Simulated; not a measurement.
# La₂O₃: anisotropic transport of electrons

La₂O₃, trigonal, space group P3̄m1 (No. 164), with a = 3.906 Å and c = 6.040 Å. The plot compares the c axis with directions perpendicular to it, at 300 K. Bands from the unnamed code (PBEsol, 12 × 12 × 8 k-points) were interpolated to a fine mesh. The curves assume rigid bands and one relaxation time τ for all carriers.

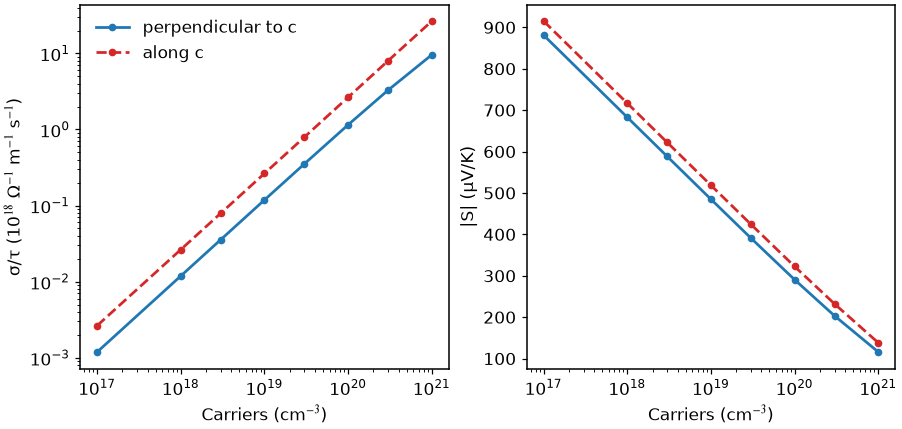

At 10²⁰ electrons per cm³ σ/τ is 2.3 times as large along c as perpendicular to it, while |S| differs by 32 µV/K (290 perpendicular to c, 322 along it). That is typical of a band with unequal masses: the masses set the conductivity in each direction, while the Seebeck coefficient depends mainly on where the Fermi level lies. The ratio is that of σ/τ; a relaxation time that depends on direction would change it.

Unless a measurement is named, the values are calculated.

Wall times in the study that this comes from, which may hold more runs than are used here (unnamed code, PBEsol, La2O3, 5 atoms, k-mesh 6×6×4, cutoff 600 eV), all on 4 threads of Arm Neoverse V2, shared host:

| run | dense mesh | runs | wall time |
| --- | --- | --- | --- |
| SCF | – | 1 | 2.2 s |
| cell relaxation | – | 2 | 7.2 to 13 s each |
| SCF, dense-mesh levels and bands, from a saved state | 12×12×8 | 1 | 7.8 s |
| SCF and states at listed k-points, from a saved state | – | 3 | 2.2 to 12 s each |

Each time is that of one step. Some steps read the files of earlier runs, which need not all be listed here.
